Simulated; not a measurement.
## Single-point calculation of LuInNi4

The run: single-point calculation of LuInNi4 (F-43m, 6 atoms in the cell). Method and program: DFT PBE, scalar-relativistic, plane waves, PAW, no spin polarisation.

The structure derives from a Materials Project entry.

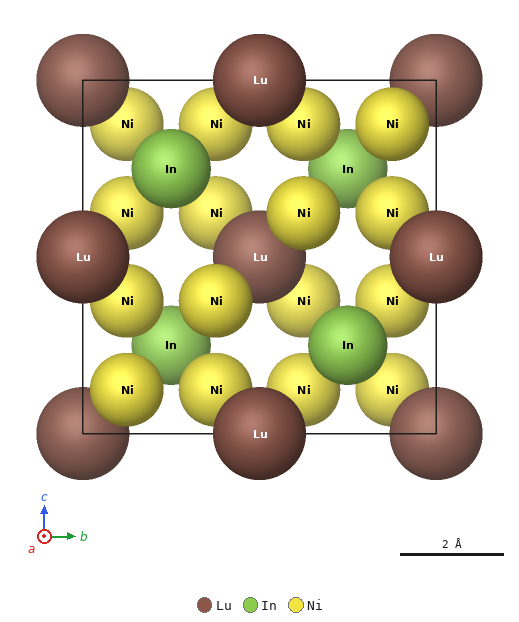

Figure 1. The structure as given in the input (spheres-only view of the cell 4 times as large as that of the calculation, set on its symmetry axes, along the a axis).

The input:
```yaml
crystal:
  lattice:
    - [0.0, 3.4585063407, 3.4585063407]
    - [3.4585063407, 0.0, 3.4585063407]
    - [3.4585063407, 3.4585063407, 0.0]
  atoms:
    - { symbol: Lu, position: [0.5, 0.5, 0.5] }
    - { symbol: In, position: [0.75, 0.75, 0.75] }
    - { symbol: Ni, position: [0.62727184, 0.12424272, 0.12424272] }
    - { symbol: Ni, position: [0.12424272, 0.12424272, 0.12424272] }
    - { symbol: Ni, position: [0.12424272, 0.12424272, 0.62727184] }
    - { symbol: Ni, position: [0.12424272, 0.62727184, 0.12424272] }
basis:
  ecutwfc: 420
  fft_grid_basis: typed
kpoints:
  mp_grid: { grid: [8, 8, 8] }
hamiltonian:
  xc: pbe
  pseudopotentials: { kind: paw }
scf:
  occupations: { method: gaussian, width: 0.05 }
output:
  forces: true
  stress: true
  eigenvalues: true
  bader: true
  write_density: true
  volumetric_format: npy
  elf: true
```

Hardware: 2 threads of Arm Neoverse N1, 98 GiB of memory available, shared host.

Launched with:
```bash
dft run input.yaml --threads 2 --pin off --max-ram 4096MiB --backend cpu --events-out ev --progress --plain --runs-dir out
```

The program's output:
```
Engine: dft, aarch64-unknown-linux-gnu
Pseudopotentials: kind: paw
Pseudopotential: Lu, paw, valence charge 25, recommended cutoff 420 eV (normal), Lu.paw
Pseudopotential: In, paw, valence charge 13, recommended cutoff 420 eV (normal), In.paw
Pseudopotential: Ni, paw, valence charge 18, recommended cutoff 420 eV (normal), Ni.paw
Functional definition: PBE
  parameter kappa = 0.804
  parameter beta = 0.06672455060314922
  exchange = pbe_x(kappa = kappa, mu = beta*pi^2/3)
  correlation = pbe_c(beta = beta)
Crystal: 6 atoms, lattice volume = 82.736 Å³
Basis set: ecut = 420 eV, 1639 PW (Γ), exchange–correlation on 72×72×72 points (8 copies of the dense FFT grid, shifted against one another)
Bands: 66, of which v1, the nominal top of the filled ones, is band 55 counted from 1 (54 counted from 0)
Symmetry: 24 space group operations
Space group: F-43m (ITA 216), of the structure as read, at distance tolerance 4.4e-5 Å
k-points: 29 of 512 (time reversal used)
Non-local potential: Lu, projectors of the file, l = 0: 3, l = 1: 2, l = 2: 2, l = 3: 3
Non-local potential: In, projectors of the file, l = 0: 2, l = 1: 2, l = 2: 2, l = 3: 2
Non-local potential: Ni, projectors of the file, l = 0: 3, l = 1: 2, l = 2: 3, l = 3: 1
PAW form: soft (Blöchl's): semilocal exchange-correlation on the pseudo side does not see the compensation charge
PAW one-centre angular grid: Lu, 590 points (default); XC on 64 Gauss nodes
PAW one-centre angular grid: In, 590 points (default); XC on 64 Gauss nodes
PAW one-centre angular grid: Ni, 590 points (default); XC on 64 Gauss nodes
Initial density: superposition of atomic densities (neutral atoms: chi_scale 0, normalization atom), corrected by the library's trained network
Initial wavefunctions: pseudopotential atomic-orbital guess
Functional: x = pbe(κ = 0.804, μ = 0.2195149727645171), c = pbe(β = 0.06672455060314922)
SCF iter   1: F=—  HF=-43691.475904 eV  |F-HF|=—  |Δ(HF+E_count)|=         —  Δρ=3.04e-3  dr2=3.63e-3  ethr=1.77e-3  ⟨swp⟩=5.1  Hψ=8059  notcnv=0  defer=2
preconditioner: auto → Kerker (q_TF=auto, 2.861 Å⁻¹)  [metal: Δε(μ)=0.013 eV  Ē_g=10.430 eV  σ=0.050 eV  W_gap=0.14  n_scr=26 (ndim 8)  ℏωp=35.6 eV  f_vac=0.000  D(μ)=3.10/eV (n_scr^D=26)]
SCF iter   2: F=—  HF=-43691.472955 eV  |F-HF|=—  |Δ(HF+E_count)|=   2.95e-3  Δρ=1.44e-3  dr2=1.23e-3  ethr=3.30e-6  ⟨swp⟩=3.5  Hψ=4054  notcnv=0  defer=48
SCF iter   3: F=—  HF=-43691.473022 eV  |F-HF|=—  |Δ(HF+E_count)|=   6.65e-5  Δρ=5.69e-4  dr2=3.47e-4  ethr=1.12e-6  ⟨swp⟩=3.2  Hψ=3116  notcnv=0  defer=48
SCF iter   4: F=—  HF=-43691.472832 eV  |F-HF|=—  |Δ(HF+E_count)|=   1.90e-4  Δρ=2.58e-4  dr2=1.19e-4  ethr=3.15e-7  ⟨swp⟩=3.0  Hψ=2963  notcnv=0  defer=48
SCF iter   5: F=—  HF=-43691.472796 eV  |F-HF|=—  |Δ(HF+E_count)|=   3.51e-5  Δρ=1.11e-4  dr2=1.32e-5  ethr=1.09e-7  ⟨swp⟩=2.1  Hψ=3128  notcnv=0  defer=48
SCF iter   6: F=—  HF=-43691.472821 eV  |F-HF|=—  |Δ(HF+E_count)|=   2.44e-5  Δρ=2.86e-5  dr2=1.12e-6  ethr=1.20e-8  ⟨swp⟩=2.0  Hψ=2950  notcnv=0  defer=48
SCF iter   7: F=—  HF=-43691.472821 eV  |F-HF|=—  |Δ(HF+E_count)|=   2.79e-7  Δρ=9.73e-6  dr2=1.00e-7  ethr=9.09e-11  ⟨swp⟩=10.8  Hψ=13185  notcnv=0
SCF iter   8: F=-43691.472820 eV  HF=-43691.472820 eV  |F-HF|=9.57e-9  |Δ(HF+E_count)|=   3.89e-8  Δρ=3.61e-6  dr2=8.52e-9  ethr=9.09e-11  ⟨swp⟩=5.5  Hψ=7846  notcnv=0
SCF 1 converged in 8 iterations: F = -43691.472820 eV  dr2 = 8.52e-9
  greatest PAW one-centre occupation: 1.001 electrons in one spin orbital (limit 2), on the Ni atom at site 4 (counted from 0), in its partial waves of l = 1
SCF converged after 8 iterations
Free energy (F): -43691.472820 eV
Harris-Foulkes:  -43691.472820 eV  (|F-HF|=9.57e-9)
Internal energy: -43691.468953 eV  (E = F + TS)
E sigma→0 (E₀):  -43691.470887 eV
Entropy (-TS):   -0.003867 eV (-0.645 meV/atom)
Fermi energy:    17.950094 eV
--- Per-component energies (eV) ---
  E_band       = -950.435970
  E_kinetic    = 1806.362088
  E_local      = -21677.228501  (includes V_loc(G=0)·N_el)
  E_nonlocal   = 3487.790919
  E_hartree    = 9149.206252
  E_xc         = -778.038797
  E_vxc        = -802.263230  (∫ρ·V_xc dr)
  E_paw        = -18053.639885  (= ΣΔE_a)
  E_vpaw       = -2063.506684  (= ΣTr[D̂ρ^β])
  E_aug_tail   = 0.002049  (compensation charges beyond the density's cutoff)
  E_ewald      = -17625.923078
  E_smearing   = -0.003867  (= −TS)
  E_closure    = 0.000000  (closes the sum)
  Σ components = -43691.472820   (vs F -43691.472820, Δ=0.00e0)
--- Forces (eV/Å), atoms counted from 1 ---
  atom   1  Lu     0.00000000    -0.00000000    -0.00000000
  atom   2  In     0.00000000    -0.00000000    -0.00000000
  atom   3  Ni     0.01604711    -0.01604711    -0.01604711
  atom   4  Ni     0.01604711     0.01604711     0.01604711
  atom   5  Ni    -0.01604711    -0.01604711     0.01604711
  atom   6  Ni    -0.01604711     0.01604711    -0.01604711
  max |Σ_I F_I| component: 1.39e-16 eV/Å
--- Stress (GPa, compression-positive) ---
        5.715413       0.000000       0.000000
        0.000000       5.715413      -0.000000
        0.000000      -0.000000       5.715413
  P = ⅓ Tr σ = 5.7154 GPa (57.154 kbar)
--- Band table (eV; the first three rows and the last of 29) ---
  k-point 0: bands = ["-85.0213", "-84.9926", "-84.9926", "-84.9926", "-45.5991", "-45.4623", "-45.4623", "-45.4623", "-45.4096", "-45.4096", "-45.3424", "-45.3424", "-45.3424", "-45.3325", "-45.3325", "-45.3325", "-37.5484", "-8.3373", "-8.3373", "-8.3373", "3.4520", "3.4520", "3.4520", "3.4643", "3.4643", "8.5383", "13.3631", "13.5831", "13.5831", "13.5831", "13.6393", "13.6393", "13.6393", "13.7337", "14.4314", "14.4314", "14.4314", "14.7048", "14.7048", "14.7048", "15.3680", "15.3680", "16.9718", "16.9718", "16.9718", "17.0563", "17.0563", "17.0563", "17.0665", "17.0665", "17.5295", "17.5295", "17.5295", "18.1160", "18.1160", "18.1160", "18.2024", "18.9908", "18.9908", "20.7515", "22.2349", "22.2349", "22.2349", "25.2252", "25.2252", "25.2252"]
  k-point 1: bands = ["-85.0205", "-84.9934", "-84.9926", "-84.9926", "-45.5937", "-45.4617", "-45.4600", "-45.4600", "-45.4083", "-45.4083", "-45.3486", "-45.3437", "-45.3437", "-45.3348", "-45.3348", "-45.3325", "-37.5483", "-8.3397", "-8.3374", "-8.3374", "3.4485", "3.4500", "3.4500", "3.4660", "3.4660", "8.7122", "13.3344", "13.5848", "13.5873", "13.5873", "13.6325", "13.6325", "13.6387", "13.7220", "14.2396", "14.4459", "14.4459", "14.7560", "14.7970", "14.7970", "15.4006", "15.4006", "16.7324", "16.8026", "16.8026", "16.9566", "16.9566", "17.0510", "17.1183", "17.1183", "17.2028", "17.3611", "17.3611", "18.1102", "18.1102", "18.1160", "18.3825", "19.3153", "19.3153", "20.8989", "22.2147", "22.2147", "22.2365", "25.0229", "25.1016", "25.1016"]
  k-point 2: bands = ["-85.0183", "-84.9955", "-84.9926", "-84.9926", "-45.5796", "-45.4596", "-45.4544", "-45.4544", "-45.4039", "-45.4039", "-45.3652", "-45.3508", "-45.3508", "-45.3378", "-45.3378", "-45.3325", "-37.5481", "-8.3454", "-8.3376", "-8.3376", "3.4391", "3.4483", "3.4483", "3.4670", "3.4670", "9.2152", "13.0047", "13.5910", "13.5982", "13.5982", "13.6210", "13.6210", "13.6373", "13.6513", "14.1538", "14.4834", "14.4834", "14.7659", "15.0208", "15.0208", "15.5058", "15.5058", "16.2637", "16.3942", "16.3942", "16.6313", "16.6892", "16.6892", "17.0385", "17.1036", "17.1036", "17.3321", "17.3321", "18.1160", "18.1409", "18.1409", "18.3919", "19.8284", "19.8284", "21.1874", "21.9753", "21.9753", "22.2132", "25.1056", "25.1056", "25.9450"]
  k-point 28: bands = ["-85.0081", "-85.0057", "-84.9926", "-84.9926", "-45.5139", "-45.5029", "-45.4276", "-45.4253", "-45.3993", "-45.3931", "-45.3843", "-45.3810", "-45.3543", "-45.3529", "-45.3488", "-45.3487", "-37.5478", "-8.3469", "-8.3461", "-8.3410", "3.4330", "3.4338", "3.4429", "3.4636", "3.4672", "11.3064", "12.6485", "13.2310", "13.3489", "13.6114", "13.6147", "13.6217", "13.6281", "13.6317", "13.6382", "13.7140", "15.0531", "15.2416", "15.2694", "15.3628", "15.3752", "15.4339", "15.7151", "15.8624", "15.9785", "16.0920", "16.1483", "16.5149", "16.6990", "16.7392", "16.7603", "16.8454", "17.3716", "17.4053", "17.5154", "17.7652", "19.1113", "20.6459", "20.7319", "20.8372", "21.5396", "23.3495", "24.6260", "24.9004", "25.9022", "26.8499"]
--- Bader charges: 6 sites ---
  site symbol  charge [e]  shift [e]
     0     Lu      1.4542     0.0000
     1     In      0.2671     0.0000
     2     Ni     -0.4303     0.0000
     3     Ni     -0.4303     0.0000
     4     Ni     -0.4303     0.0000
     5     Ni     -0.4303     0.0000
  estimated error of the sums over rays = 4.2e-4 e
```

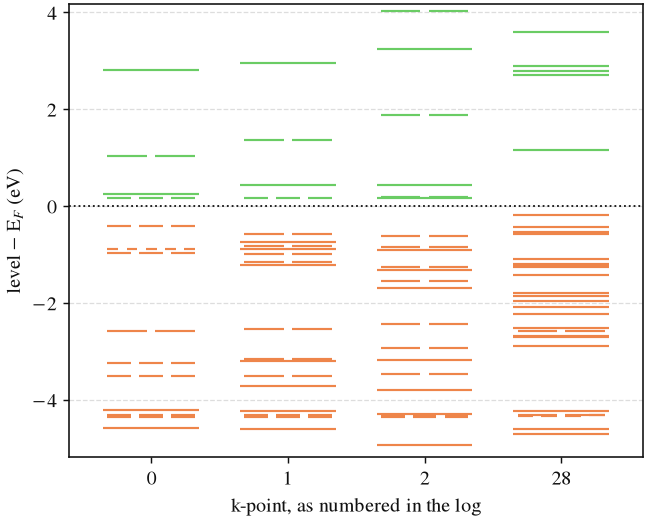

Figure 2. Kohn–Sham levels near the Fermi level (dotted) at the few k-points that the log prints; levels within 0.02 eV of each other stand side by side. The system is metallic on the full mesh.

Summary:

```json
{"quantity": "outcome", "value": "converged"}
{"quantity": "space group (tolerance 0.01 Å)", "value": "F-43m (216)"}
{"quantity": "electrons treated", "value": "110"}
{"quantity": "free energy", "value": "−43691.4728 eV"}
{"quantity": "Fermi energy", "value": "17.950 eV"}
{"quantity": "gap on the k-point mesh", "value": "none (metallic)"}
{"quantity": "pressure", "value": "5.72 GPa"}
{"quantity": "largest force (length of the vector)", "value": "0.028 eV/Å"}
{"quantity": "wall time", "value": "50 s (CPU time 98 s)"}
{"quantity": "peak memory", "value": "0.46 GiB"}
```

The run has no spin polarisation, so a magnetic state may lie lower. The cell is under a pressure of 5.7 GPa at this level, so it is not at its equilibrium volume.
